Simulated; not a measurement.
# Structure of NaGdSe₂

NaGdSe₂, trigonal, space group R3̄m (No. 166), with a = 4.077 Å and c = 20.005 Å. The picture shows the structure after relaxing cell and atoms with PBEsol with D3(BJ) dispersion.

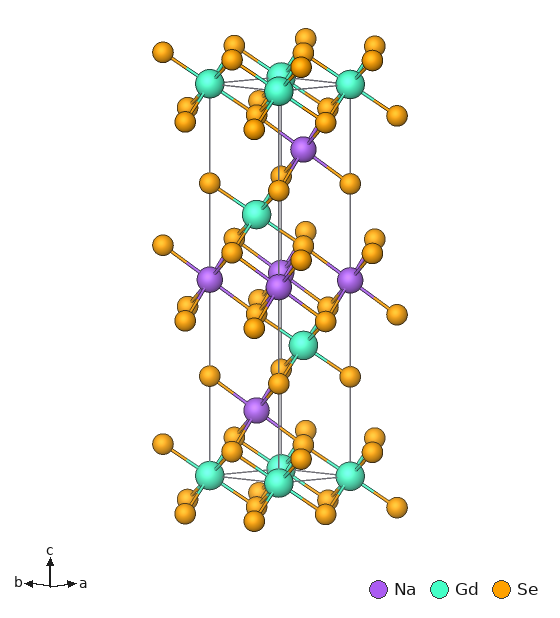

The frame is the conventional cell. Atoms beyond the cell are drawn where they complete the neighbours of those inside.

Each Na has six Se neighbours, 2.93 Å away, at the corners of an octahedron. Each Gd has six Se neighbours, 2.84 Å away, at the corners of an octahedron. The NaSe₆ octahedra share edges with one another. The GdSe₆ octahedra share edges with one another. Each Se is bound to three Gd and three Na. The bonds link all atoms into one three-dimensional net.

The conventional cell holds 3 formula units in 287.9 Å³, which makes a density of 5.85 g/cm³. The structure is taken as given: this run doesn't tell whether it is the form that the compound takes at room conditions.

Run time: 23 s on 4 threads of Arm Neoverse V2, shared host (cell relaxation, PBEsol+D3(BJ), spin-polarised, NaGdSe2, 4 atoms, k-mesh 6×6×6, cutoff 420 eV).
